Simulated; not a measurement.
# Simulated emission lines of 1T-MgBr₂ monolayer

1T-MgBr₂ monolayer, with a = 3.810 Å in the plane. Computed with PBEsol (a plane-wave cutoff of 420 eV and 12 × 12 × 1 k-points). Each emission line was made from the density of states around the emitting atom, broadened by 0.5 eV (Gaussian, full width), by the core hole's lifetime and by 0.05 eV more for each eV of depth, for the lifetime of the hole that is left in the band, without transition matrix elements; energies count from the valence-band top, not from the core level.

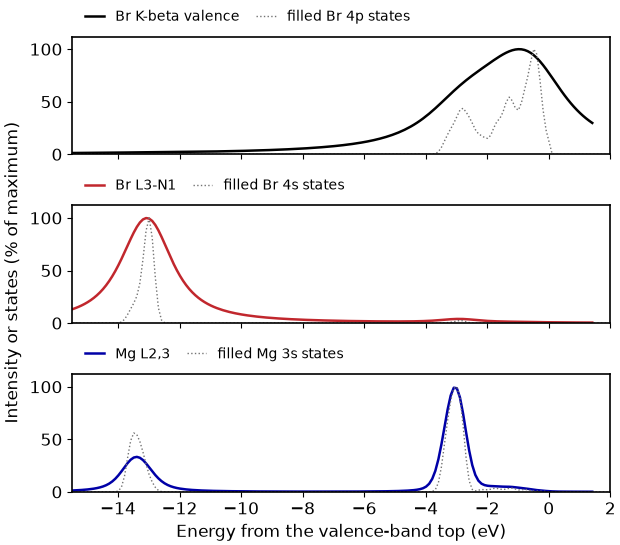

Maxima of at least 15 % of a line's height: Br K-beta valence at −1.0 eV; Br L3-N1 at −13.1 eV; Mg L2,3 at −13.4 eV (33 %) and −3.1 eV (100 %). Each line shows only some of the states around its own atom: Br K-beta valence the p states of Br; Br L3-N1 the s states of Br; Mg L2,3 the s and d states of Mg (this run's projection holds Mg 3s alone).

Measured cost: 4.2 s on 4 threads of Arm Neoverse V1, shared host (SCF, states at listed k-points, fields at the nuclei and DOS, PBEsol, MgBr2, 3 atoms, k-mesh 12×12×1, cutoff 420 eV).
